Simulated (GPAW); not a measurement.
# Band structure of BaO

BaO in the hexagonal space group P6₃/mmc; a = 3.819 Å and c = 6.654 Å. These bands were computed with LDA in GPAW (a plane-wave cutoff of 600 eV). Dots are the computed points. Zero is the top of the valence band.

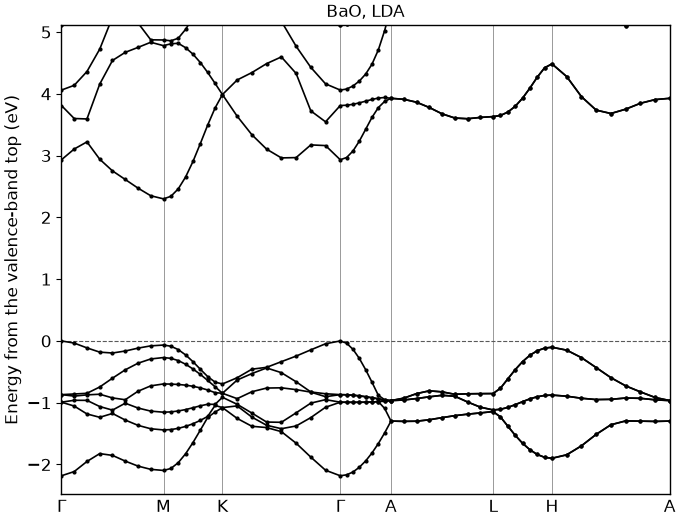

Along this path the valence-band top lies at Γ and the conduction-band bottom at M. The gap between them is 2.30 eV and indirect; the smallest vertical gap is 2.37 eV, at M. The uppermost set of filled bands, six in number, spans 2.2 eV on these lines. Gaps from LDA tend to fall short of measured ones, often by a third or more. Spin–orbit coupling isn't included. This is not the usual form of BaO, which has the space group Fm3̄m.

| point | highest filled (eV) | lowest empty (eV) | difference (eV) |
| --- | --- | --- | --- |
| Γ | 0.00 | 2.93 | 2.93 |
| M | −0.07 | 2.30 | 2.37 |
| K | −0.70 | 3.99 | 4.68 |
| A | −0.97 | 3.93 | 4.89 |
| L | −0.85 | 3.63 | 4.48 |
| H | −0.10 | 4.48 | 4.59 |

Measured cost of this study's runs, whether or not they are used above (GPAW, LDA, BaO, 4 atoms, cutoff 600 eV), all on 4 MPI ranks of Arm Neoverse V2, shared host:

| run | k-mesh | wall time |
| --- | --- | --- |
| SCF | 6×6×4 | 11 s |
| bands | – | 30 s |

Each time is that of one step. Some steps read the files of earlier runs, which need not all be listed here.
